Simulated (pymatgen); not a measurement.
# TiZnH₁₂O₆F₆ seen with X-rays and with neutrons

TiZnH₁₂O₆F₆ (space group R3̄, No. 148); a = 9.661 Å and c = 10.143 Å (computed by DFT). The two patterns below are simulations from the same structure, for Cu Kα radiation (1.5418 Å) and neutrons of 1.1545 Å (without magnetic scattering). The axis Q = 4π sin θ/λ doesn’t depend on the wavelength, so lines of the same planes stand at the same place.

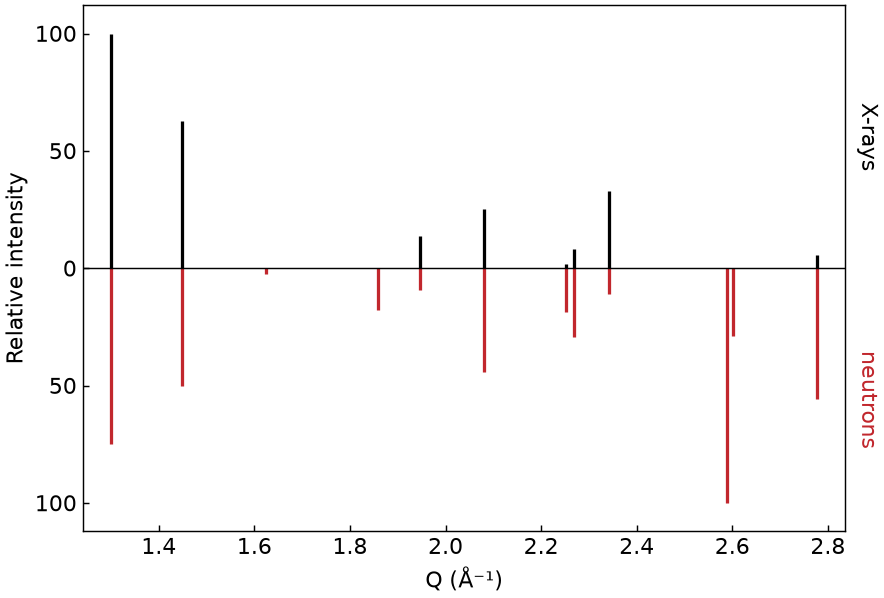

In the range that both cover, (110) (d = 4.830 Å) is the strongest line with X-rays and (104) (d = 2.427 Å) with neutrons. (131) goes from 6 % with X-rays to 56 % with neutrons. (110) goes from 100 % with X-rays to 75 % with neutrons. X-rays scatter from electrons, so Zn with 30 of them outweighs H with 1, and the atoms' scattering falls off towards high Q. Neutrons scatter from nuclei, without such a fall-off, and with scattering lengths that have nothing to do with the number of electrons: 5.7 fm for Zn, −3.4 fm for Ti, 5.7 fm for F, 5.8 fm for O and −3.7 fm for H. The negative sign of Ti and H means a phase opposite to that of the other nuclei. The X-ray pattern was computed with the atoms at rest, the neutron pattern with B factors of 1.0 to 2.2 Å². Both patterns are scaled to their strongest line in the range shown; lines under about 1 % are missing. Whether TiZnH₁₂O₆F₆ takes this structure at room conditions isn't tested here.

What the underlying runs cost (pymatgen, TiZnH12O6F6), all on 1 thread of Arm Neoverse N1, shared host:

| run | wall time |
| --- | --- |
| X-ray powder pattern | 1.9 s |
| neutron powder pattern | 2 s |
